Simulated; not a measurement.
# BSiH (singlet): trial inputs and their diagnosis at distance Si1–B2 = 4.222 Å

3 inputs are run for BSiH (singlet) as typed; the log has to tell whether the result can be used and what must change.

The runs use an electronic-structure code, Gaussian basis; the settings change from run to run.

26 further runs of the same task are left out: 2 for a known fault of the program, 17 that didn't finish, 7 set aside as unsound or not needed.

## 1. The geometry

The geometry derives from a PBE0/def2-TZVP stationary point (not a proven minimum). One bond is set to the value named and the two fragments are kept rigid.

3 atoms, charge 0, spin multiplicity 1.

Atoms are counted from 1 here; the program's logs count them from 0.

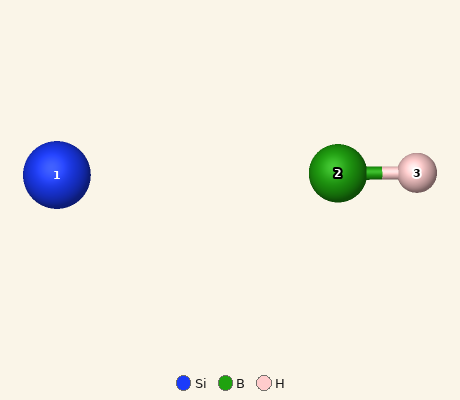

The geometry (silicon blue, boron green, hydrogen pink); atoms are numbered from 1 in the order of the file.

## 2. Input 1

The input, in.yaml:

```yaml
crystal:
  periodic: [false, false, false]
  atoms:
    - {symbol: Si, position_ang: [0.000000, 0.000000, 3.209989]}
    - {symbol: B, position_ang: [0.000000, 0.000000, -1.012011]}
    - {symbol: H, position_ang: [0.000000, 0.000000, -2.197977]}
basis:
  gaussian: {orbitals: 6-31G}
magnetization: {spin_polarized: false, initial_magnetization: 4}
correlation: {method: ccsdt_q, electrons: outside_noble_gas, diis_vectors: 4}
scf: {omitted_lower_state_checks: [cluster_reference]}
```

The run is started by

```console
$ dft run in.yaml --threads 1 --pin off --events-out ev --progress --plain --max-ram 2393MiB
```

Standard output (excerpt; [...] marks lines left out):

```text
Functional definition: HF
  name "HF"
  cite "Fock, Z. Phys. 61, 126 (1930) doi:10.1007/BF01340294"
  parent pbe
[...]
485 factors; integrals over basis functions are off by at most 8.7e-8 eV
[...]
mean field -8542.46859963 eV, -313.9299307432 hartree, gradient 8.1e-8 eV, S^2 6.000000; 16 other end points of the search recorded, 0 dependent functions left out
6 core orbitals not correlated: weight in the atoms' cores, before any rotation towards them, 1.000 or more for the frozen orbitals, at most 0.000 for the correlated occupied ones
reference -8542.46859963 eV, -313.9299307432 hartree; 6, 2 occupied and 12, 16 virtual orbitals, 485 factors
second order -1.00968739 eV of doubles, -0.00582581 eV of singles
cycle   1  -1.34086856 eV  change   -3.3e-1 eV  update   5.4e-2
[...]
cycle  24  -1.56242594 eV  change   -2.1e-7 eV  update   8.8e-7
perturbative correction -0.00011749 eV, -0.0000043177 hartree
Total energy: -8544.03114306 eV, -313.9873531550 hartree
Checks for a lower state left out: cluster_reference
```

It took 2.3 s on 1 thread of Arm Neoverse V2, shared host.

Diagnosis: The run converged, which proves nothing about the input. Far too many unpaired electrons are asked for. Its energy belongs to the state of multiplicity 5, not to the singlet that was meant. Cure: set initial_magnetization to that of the wanted state.

## 3. Input 2

The input, in.yaml:

```yaml
crystal:
  periodic: [false, false, false]
  atoms:
    - {symbol: Si, position_ang: [0.000000, 0.000000, 3.209989]}
    - {symbol: B, position_ang: [0.000000, 0.000000, -1.012011]}
    - {symbol: H, position_ang: [0.000000, 0.000000, -2.197977]}
basis:
  gaussian: {orbitals: 6-31G}
correlation: {active_space: {ras: {orbitals: [4, 0, 14], electrons: 28, max_holes: 2, max_particles: 2}, fixed_orbitals: true}}
output: {forces: true}
```

Launched as before.

Standard output:

```text
Functional definition: HF
  name "HF"
  cite "Fock, Z. Phys. 61, 126 (1930) doi:10.1007/BF01340294"
  parent pbe
  exchange = exact_x
  correlation = 0
298 factors; integrals over basis functions are off by at most 2.6e-4 eV
mean field evaluation 1: about -8540.5732 eV, gradient 8.6e0 eV
mean field evaluation 2: about -8540.5714 eV, gradient 8.6e0 eV
mean field evaluation 4: about -8541.1883 eV, gradient 5.4e-1 eV
mean field evaluation 8: about -8541.1906 eV, gradient 1.6e-4 eV
mean field evaluation 16: about -8541.1906 eV, gradient 3.0e-4 eV
mean field evaluation 32: about -8541.1893 eV, gradient 4.5e-1 eV
mean field -8541.19063121 eV, -313.8829662699 hartree, gradient 1.4e-6 eV, S^2 0.000000; 8 other end points of the search recorded, 0 dependent functions left out
reference -8541.19063121 eV, -313.8829662699 hartree; 10, 10 occupied and 14, 14 virtual orbitals, 298 factors
Error: 28 electrons in 18 orbitals form no window around the highest filled level of the reference
```

Wall time 0.19 s (1 thread of Arm Neoverse V2, shared host).

Diagnosis: The run stopped with an error. The electron count of the restricted space is wrong. Fix: count the correlated electrons again.

## 4. Input 3

The input, in.yaml:

```yaml
crystal:
  periodic: [false, false, false]
  atoms:
    - {symbol: Si, position_ang: [0.000000, 0.000000, 3.209989]}
    - {symbol: B, position_ang: [0.000000, 0.000000, -1.012011]}
    - {symbol: H, position_ang: [0.000000, 0.000000, -2.197977]}
basis:
  gaussian: {orbitals: def2-SVP, fitting: {mean_field: def2-universal-jkfit}}
hamiltonian: {xc: pbe0}
correlation: {active_space: {window: {electrons: 2, orbitals: 2}}}
accuracy: high
```

Launched as before.

Standard output:

```text
Error: invalid value for `correlation.active_space`: it starts from restricted Hartree–Fock orbitals; set hamiltonian.xc: hf without magnetization.spin_polarized
```

It took 0.03 s on 1 thread of Arm Neoverse V2, shared host.

Diagnosis: The run was refused. An active space is asked on a functional's orbitals. Fix: start from Hartree-Fock.

## 5. Summary

| input | level | ended | cause | time |
| --- | --- | --- | --- | --- |
| 1 | CCSDT(Q) on ROHF/6-31G | converged | far too many unpaired electrons are asked for | 2.3 s |
| 2 | CISD/6-31G | stopped by an error | the electron count of the restricted space is wrong | 0.19 s |
| 3 | CASSCF(2,2)/def2-SVP | refused | an active space is asked on a functional's orbitals | 0.03 s |

1 converged, 1 stopped by an error, 1 refused. The input that converges on a wrong geometry or spin is the dangerous one: no error points at it, so geometry and ⟨S²⟩ have to be checked.
